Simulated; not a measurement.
**Al2O3: biaxial against axial strain**

This session takes Al2O3 and sets out to map the energy over biaxial and axial strain.

Method: DFT r2SCAN, scalar-relativistic, plane waves, PAW.

### 1 The starting structure

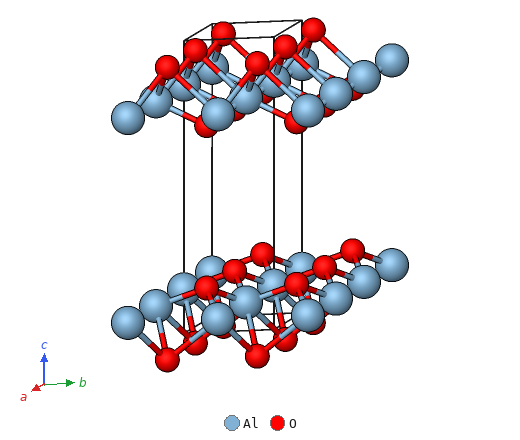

The starting structure, seen slightly off an axis (aluminium light blue, oxygen red). 3×2×1 cells are drawn. Atoms on the faces are drawn again on the opposite ones.

Structure file:

```cif
data_structure
_symmetry_space_group_name_H-M 'P-6m2'
_symmetry_Int_Tables_number 187
_cell_length_a 2.8843
_cell_length_b 2.8843
_cell_length_c 9.3368
_cell_angle_alpha 90.000
_cell_angle_beta 90.000
_cell_angle_gamma 120.000
_cell_volume 67.27
loop_
_atom_site_label
_atom_site_type_symbol
_atom_site_symmetry_multiplicity
_atom_site_Wyckoff_symbol
_atom_site_fract_x
_atom_site_fract_y
_atom_site_fract_z
_atom_site_occupancy
Al1 Al 2 g 0.00000 0.00000 0.14999 1
O1 O 2 h 0.33333 0.66667 0.22232 1
O2 O 1 e 0.66667 0.33333 0.00000 1
```

It goes back to an entry of the Materials Project, which need not be the stable form.

The cell is taken as given, not relaxed at this level.

### 2 Zero of energy

The reference gives a free energy of -2794.0066 eV, pressure -4.52 GPa, largest force 0.394 eV/Å and gap on the mesh 5.63 eV. It was computed beforehand with the settings of the runs below.

### 3 Setting up biaxial against axial strain

The cell is strained by p along both x and y and by q along z, with fractional coordinates fixed.

### 4 Point p = -0.030, q = -0.030

input.yaml

```yaml
crystal:
  lattice:
    - [2.7977951999, 0.0, 0.0]
    - [-1.3988976, 2.4229617176, 0.0]
    - [0.0, 0.0, 9.0566518262]
  atoms:
    - { symbol: Al, position: [0.0, 0.0, 0.14999233] }
    - { symbol: Al, position: [0.0, 0.0, 0.85000767] }
    - { symbol: O, position: [0.3333333333, 0.6666666667, 0.22231692] }
    - { symbol: O, position: [0.6666666667, 0.3333333333, 0.0] }
    - { symbol: O, position: [0.3333333333, 0.6666666667, 0.77768308] }
basis:
  ecutwfc: 500
kpoints:
  mp_grid: { grid: [12, 12, 4] }
hamiltonian:
  xc: r2scan
scf:
  occupations: { method: gaussian, width: 0.05 }
output:
  forces: true
  stress: true
  eigenvalues: true
```

On the command line:

```console
$ dft run input.yaml --threads 1 --pin off --max-ram 2560MiB --backend cpu --events-out ev --progress --plain --runs-dir out
```

The log of the run, cut to the lines that bear on the results:

```text
Warning: RAYON_NUM_THREADS=1 ignored (pool sized by the plan → 1); use --threads N
[...]
Pseudopotentials: kind: paw
Pseudopotential: Al, paw, valence charge 3, recommended cutoff 500 eV (meta_gga), Al.paw
Pseudopotential: O, paw, valence charge 6, recommended cutoff 500 eV (meta_gga), O.paw
Functional definition: r2SCAN
[...]
Crystal: 5 atoms, lattice volume = 61.395 Å³
Basis set: ecut = 500 eV, 1569 PW (Γ), exchange–correlation on 96×96×288 points (64 copies of the dense FFT grid, shifted against one another)
Bands: 17, of which v1, the nominal top of the filled ones, is band 12 counted from 1 (11 counted from 0)
Symmetry: 12 space group operations
Space group: P-6m2 (ITA 187), of the structure as read, at distance tolerance 3.9e-5 Å
[...]
E sigma→0 (E₀):  -2793.913406 eV
Fermi energy:    5.438605 eV
[...]
--- Forces (eV/Å), atoms counted from 1 ---
  atom   1  Al    -0.00000000     0.00000000    -0.23560429
  atom   2  Al     0.00000000     0.00000000     0.23560429
  atom   3  O      0.00000000    -0.00000000     0.83289091
  atom   4  O      0.00000000     0.00000000     0.00000000
  atom   5  O     -0.00000000    -0.00000000    -0.83289091
[...]
--- Stress (GPa, compression-positive) ---
       12.572943      -0.000000      -0.000000
        0.000000      12.572943       0.000000
       -0.000000       0.000000       7.031430
  P = ⅓ Tr σ = 10.7258 GPa (107.258 kbar)
--- Band table (eV; the first three rows and the last of 57) ---
  k-point 0: bands = ["-18.1011", "-16.7980", "-15.5643", "-3.2177", "-0.0351", "0.5635", "0.5635", "0.9193", "0.9193", "1.6069", "1.6069", "1.9220", "8.6764", "10.8984", "11.9682", "12.8905"]
[...]
```

Run time: 6.2 s. Hardware: 1 thread of Intel Xeon 6975P-C (Granite Rapids), shared host; peak memory 0.59 GiB.

### 5 p = -0.030, q = 0.000

Edit input.yaml of step 4 so:

```diff
@@ -4,3 +4,3 @@
     - [-1.3988976, 2.4229617176, 0.0]
-    - [0.0, 0.0, 9.0566518262]
+    - [0.0, 0.0, 9.33675446]
   atoms:
```

On the command line:

```console
$ dft run input.yaml --threads 1 --pin off --max-ram 2560MiB --backend cpu --events-out ev --progress --plain --runs-dir out
```

The log of the run, cut to the lines that bear on the results:

```text
Warning: RAYON_NUM_THREADS=1 ignored (pool sized by the plan → 1); use --threads N
[...]
[... 4 set-up lines as earlier in the session ...]
[...]
Crystal: 5 atoms, lattice volume = 63.293 Å³
[...]
  atom   5  O      0.00000000     0.00000000    -0.34480551
[...]
--- Stress (GPa, compression-positive) ---
       10.631193       0.000000       0.000000
       -0.000000      10.631193       0.000000
        0.000000       0.000000      -0.743751
  P = ⅓ Tr σ = 6.8395 GPa (68.395 kbar)
--- Band table (eV; the first three rows and the last of 57) ---
  k-point 0: bands = ["-18.1508", "-17.1052", "-15.8634", "-3.5097", "-0.4324", "0.4118", "0.4118", "0.6361", "0.6361", "1.4982", "1.4982", "1.5450", "8.3099", "10.6562", "11.4395", "12.4582"]
[...]
```

Run time: 6.7 s. Hardware: 1 thread of Intel Xeon 6975P-C (Granite Rapids), shared host; peak memory 0.56 GiB.

### 6 p = -0.030, q = 0.030

Edit input.yaml of step 5 so:

```diff
@@ -4,3 +4,3 @@
     - [-1.3988976, 2.4229617176, 0.0]
-    - [0.0, 0.0, 9.33675446]
+    - [0.0, 0.0, 9.6168570938]
   atoms:
```

On the command line:

```console
$ dft run input.yaml --threads 1 --pin off --max-ram 2560MiB --backend cpu --events-out ev --progress --plain --runs-dir out
```

The log of the run, cut to the lines that bear on the results:

```text
[...]
SCF converged after 8 iterations
Free energy (F): -2793.898971 eV
[...]
E sigma→0 (E₀):  -2793.898971 eV
Fermi energy:    4.682868 eV
[...]
--- Forces (eV/Å), atoms counted from 1 ---
  atom   1  Al    -0.00000000    -0.00000000    -0.90840384
  atom   2  Al    -0.00000000    -0.00000000     0.90840384
  atom   3  O      0.00000000     0.00000000    -0.11861087
[...]
--- Stress (GPa, compression-positive) ---
        9.083724      -0.000000       0.000000
       -0.000000       9.083724       0.000000
        0.000000       0.000000      -7.711505
  P = ⅓ Tr σ = 3.4853 GPa (34.853 kbar)
--- Band table (eV; the first three rows and the last of 57) ---
  k-point 0: bands = ["-18.2112", "-17.3983", "-16.1124", "-3.7761", "-0.8203", "0.2282", "0.2282", "0.3684", "0.3684", "1.1862", "1.4530", "1.4530", "7.9119", "10.4252", "10.9239", "12.0810"]
[...]
```

Wall time 6.9 s (1 thread of Intel Xeon 6975P-C (Granite Rapids), shared host); peak memory 0.59 GiB.

### 7 At p = 0.000, q = -0.030

Edit input.yaml of step 6 so:

```diff
@@ -2,5 +2,5 @@
   lattice:
-    - [2.7977951999, 0.0, 0.0]
-    - [-1.3988976, 2.4229617176, 0.0]
-    - [0.0, 0.0, 9.6168570938]
+    - [2.8843249483, 0.0, 0.0]
+    - [-1.4421624742, 2.497898678, 0.0]
+    - [0.0, 0.0, 9.0566518262]
   atoms:
```

On the command line:

```console
$ dft run input.yaml --threads 1 --pin off --max-ram 2560MiB --backend cpu --events-out ev --progress --plain --runs-dir out
```

The log of the run, cut to the lines that bear on the results:

```text
Warning: RAYON_NUM_THREADS=1 ignored (pool sized by the plan → 1); use --threads N
[...]
[... 4 set-up lines as earlier in the session ...]
[...]
Crystal: 5 atoms, lattice volume = 65.251 Å³
[...]
  atom   5  O     -0.00000000    -0.00000000    -0.03866325
[...]
--- Stress (GPa, compression-positive) ---
       -4.198501       0.000000       0.000000
        0.000000      -4.198501       0.000000
        0.000000       0.000000       3.662559
  P = ⅓ Tr σ = -1.5781 GPa (-15.781 kbar)
--- Band table (eV; the first three rows and the last of 57) ---
  k-point 0: bands = ["-18.1013", "-16.8310", "-15.7114", "-3.2511", "-0.2605", "0.1089", "0.1089", "0.4910", "0.4910", "1.0727", "1.0727", "1.6151", "7.4323", "9.9988", "10.7177", "12.0042"]
[...]
```

Wall time 6.8 s (1 thread of Intel Xeon 6975P-C (Granite Rapids), shared host); peak memory 0.59 GiB.

### 8 At p = 0.000, q = 0.030

Edit input.yaml of step 7 so:

```diff
@@ -4,3 +4,3 @@
     - [-1.4421624742, 2.497898678, 0.0]
-    - [0.0, 0.0, 9.0566518262]
+    - [0.0, 0.0, 9.6168570938]
   atoms:
```

On the command line:

```console
$ dft run input.yaml --threads 1 --pin off --max-ram 2560MiB --backend cpu --events-out ev --progress --plain --runs-dir out
```

The log of the run, cut to the lines that bear on the results:

```text
[...]
SCF converged after 8 iterations
Free energy (F): -2793.928908 eV
[...]
E sigma→0 (E₀):  -2793.928908 eV
Fermi energy:    3.953496 eV
[...]
--- Forces (eV/Å), atoms counted from 1 ---
  atom   1  Al     0.00000000    -0.00000000    -0.17172144
  atom   2  Al     0.00000000    -0.00000000     0.17172144
  atom   3  O      0.00000000     0.00000000    -0.80578147
[...]
--- Stress (GPa, compression-positive) ---
       -5.958685       0.000000       0.000000
        0.000000      -5.958685       0.000000
        0.000000       0.000000      -9.137834
  P = ⅓ Tr σ = -7.0184 GPa (-70.184 kbar)
--- Band table (eV; the first three rows and the last of 57) ---
  k-point 0: bands = ["-18.2115", "-17.4089", "-16.2500", "-3.7970", "-0.9997", "-0.1951", "-0.1951", "-0.0431", "-0.0431", "0.8856", "0.8856", "0.9271", "6.7681", "9.5581", "9.7354", "11.2180"]
[...]
```

It took 7.2 s on 1 thread of Intel Xeon 6975P-C (Granite Rapids), shared host; peak memory 0.6 GiB.

### 9 At p = 0.030, q = -0.030

Edit input.yaml of step 8 so:

```diff
@@ -2,5 +2,5 @@
   lattice:
-    - [2.8843249483, 0.0, 0.0]
-    - [-1.4421624742, 2.497898678, 0.0]
-    - [0.0, 0.0, 9.6168570938]
+    - [2.9708546968, 0.0, 0.0]
+    - [-1.4854273484, 2.5728356383, 0.0]
+    - [0.0, 0.0, 9.0566518262]
   atoms:
```

On the command line:

```console
$ dft run input.yaml --threads 1 --pin off --max-ram 2560MiB --backend cpu --events-out ev --progress --plain --runs-dir out
```

The log of the run, cut to the lines that bear on the results:

```text
[...]
SCF converged after 8 iterations
Free energy (F): -2793.735231 eV
[...]
E sigma→0 (E₀):  -2793.735231 eV
Fermi energy:    3.897997 eV
[...]
--- Forces (eV/Å), atoms counted from 1 ---
  atom   1  Al     0.00000000    -0.00000000     1.04330385
  atom   2  Al     0.00000000    -0.00000000    -1.04330385
  atom   3  O      0.00000000     0.00000000    -0.55939734
[...]
--- Stress (GPa, compression-positive) ---
      -16.769301      -0.000000       0.000000
        0.000000     -16.769301       0.000000
        0.000000       0.000000       1.297052
  P = ⅓ Tr σ = -10.7472 GPa (-107.472 kbar)
--- Band table (eV; the first three rows and the last of 57) ---
  k-point 0: bands = ["-18.0962", "-16.8607", "-15.8518", "-3.2761", "-0.4842", "-0.2906", "-0.2906", "0.1152", "0.1152", "0.6082", "0.6082", "1.3233", "6.2700", "9.1236", "9.5566", "11.2610"]
[...]
```

Run time: 7.2 s. Hardware: 1 thread of Intel Xeon 6975P-C (Granite Rapids), shared host; peak memory 0.6 GiB.

### 10 At p = 0.030, q = 0.000

Edit input.yaml of step 9 so:

```diff
@@ -4,3 +4,3 @@
     - [-1.4854273484, 2.5728356383, 0.0]
-    - [0.0, 0.0, 9.0566518262]
+    - [0.0, 0.0, 9.33675446]
   atoms:
```

On the command line:

```console
$ dft run input.yaml --threads 1 --pin off --max-ram 2560MiB --backend cpu --events-out ev --progress --plain --runs-dir out
```

The log of the run, cut to the lines that bear on the results:

```text
Warning: RAYON_NUM_THREADS=1 ignored (pool sized by the plan → 1); use --threads N
[...]
[... 4 set-up lines as earlier in the session ...]
[...]
Crystal: 5 atoms, lattice volume = 71.366 Å³
[...]
  atom   5  O      0.00000000     0.00000000     0.94372826
[...]
--- Stress (GPa, compression-positive) ---
      -17.116454       0.000000       0.000000
        0.000000     -17.116454       0.000000
        0.000000       0.000000      -4.578063
  P = ⅓ Tr σ = -12.9370 GPa (-129.370 kbar)
--- Band table (eV; the first three rows and the last of 57) ---
  k-point 0: bands = ["-18.1490", "-17.1455", "-16.1360", "-3.5542", "-0.8332", "-0.4112", "-0.4112", "-0.1501", "-0.1501", "0.4691", "0.4691", "0.9945", "5.9919", "8.8969", "9.0854", "10.8693"]
[...]
```

Wall time 7.3 s (1 thread of Intel Xeon 6975P-C (Granite Rapids), shared host); peak memory 0.59 GiB.

### 11 At p = 0.030, q = 0.030

Edit input.yaml of step 10 so:

```diff
@@ -4,3 +4,3 @@
     - [-1.4854273484, 2.5728356383, 0.0]
-    - [0.0, 0.0, 9.33675446]
+    - [0.0, 0.0, 9.6168570938]
   atoms:
```

On the command line:

```console
$ dft run input.yaml --threads 1 --pin off --max-ram 2560MiB --backend cpu --events-out ev --progress --plain --runs-dir out
```

The log of the run, cut to the lines that bear on the results:

```text
[...]
SCF converged after 8 iterations
Free energy (F): -2793.615567 eV
[...]
E sigma→0 (E₀):  -2793.615567 eV
Fermi energy:    3.275625 eV
[...]
--- Forces (eV/Å), atoms counted from 1 ---
  atom   1  Al     0.00000000    -0.00000000     0.37883041
  atom   2  Al     0.00000000    -0.00000000    -0.37883041
  atom   3  O      0.00000000     0.00000000    -1.30975579
[...]
--- Stress (GPa, compression-positive) ---
      -17.224408       0.000000       0.000000
       -0.000000     -17.224408       0.000000
        0.000000       0.000000      -9.849801
  P = ⅓ Tr σ = -14.7662 GPa (-147.662 kbar)
--- Band table (eV; the first three rows and the last of 57) ---
  k-point 0: bands = ["-18.2075", "-17.4175", "-16.3792", "-3.8093", "-1.1773", "-0.5653", "-0.5653", "-0.4019", "-0.4019", "0.3924", "0.3924", "0.6800", "5.6944", "8.6294", "8.6923", "10.5146"]
[...]
```

It took 7.6 s on 1 thread of Intel Xeon 6975P-C (Granite Rapids), shared host; peak memory 0.6 GiB.

### 12 Point p = -0.030, q = -0.015

Edit input.yaml of step 11 so:

```diff
@@ -2,5 +2,5 @@
   lattice:
-    - [2.9708546968, 0.0, 0.0]
-    - [-1.4854273484, 2.5728356383, 0.0]
-    - [0.0, 0.0, 9.6168570938]
+    - [2.7977951999, 0.0, 0.0]
+    - [-1.3988976, 2.4229617176, 0.0]
+    - [0.0, 0.0, 9.1967031431]
   atoms:
```

On the command line:

```console
$ dft run input.yaml --threads 1 --pin off --max-ram 2560MiB --backend cpu --events-out ev --progress --plain --runs-dir out
```

The log of the run, cut to the lines that bear on the results:

```text
[...]
SCF converged after 8 iterations
Free energy (F): -2793.943134 eV
[...]
E sigma→0 (E₀):  -2793.943134 eV
Fermi energy:    5.250390 eV
[...]
--- Forces (eV/Å), atoms counted from 1 ---
  atom   1  Al    -0.00000000     0.00000000    -0.43361654
  atom   2  Al    -0.00000000     0.00000000     0.43361654
  atom   3  O     -0.00000000    -0.00000000     0.58562761
[...]
--- Stress (GPa, compression-positive) ---
       11.548111       0.000000       0.000000
        0.000000      11.548111       0.000000
        0.000000       0.000000       3.037351
  P = ⅓ Tr σ = 8.7112 GPa (87.112 kbar)
--- Band table (eV; the first three rows and the last of 57) ---
  k-point 0: bands = ["-18.1252", "-16.9535", "-15.7199", "-3.3671", "-0.2350", "0.4923", "0.4923", "0.7757", "0.7757", "1.5436", "1.5436", "1.7311", "8.4971", "10.7753", "11.7020", "12.6673"]
[...]
```

Run time: 6.7 s. Hardware: 1 thread of Intel Xeon 6975P-C (Granite Rapids), shared host; peak memory 0.59 GiB.

### 13 At p = -0.030, q = 0.015

Edit input.yaml of step 12 so:

```diff
@@ -4,3 +4,3 @@
     - [-1.3988976, 2.4229617176, 0.0]
-    - [0.0, 0.0, 9.1967031431]
+    - [0.0, 0.0, 9.4768057769]
   atoms:
```

On the command line:

```console
$ dft run input.yaml --threads 1 --pin off --max-ram 2560MiB --backend cpu --events-out ev --progress --plain --runs-dir out
```

The log of the run, cut to the lines that bear on the results:

```text
[...]
SCF converged after 8 iterations
Free energy (F): -2793.934720 eV
[...]
E sigma→0 (E₀):  -2793.934720 eV
Fermi energy:    4.870173 eV
[...]
--- Forces (eV/Å), atoms counted from 1 ---
  atom   1  Al    -0.00000000    -0.00000000    -0.76881268
  atom   2  Al    -0.00000000    -0.00000000     0.76881268
  atom   3  O      0.00000000     0.00000000     0.11015713
[...]
--- Stress (GPa, compression-positive) ---
        9.812650      -0.000000       0.000000
        0.000000       9.812650       0.000000
        0.000000       0.000000      -4.322988
  P = ⅓ Tr σ = 5.1008 GPa (51.008 kbar)
--- Band table (eV; the first three rows and the last of 57) ---
  k-point 0: bands = ["-18.1791", "-17.2534", "-15.9943", "-3.6458", "-0.6275", "0.3232", "0.3232", "0.5004", "0.5004", "1.3633", "1.4687", "1.4687", "8.1148", "10.5399", "11.1803", "12.2629"]
[...]
```

It took 6.9 s on 1 thread of Intel Xeon 6975P-C (Granite Rapids), shared host; peak memory 0.59 GiB.

(Part 1 of 3 ends here.)
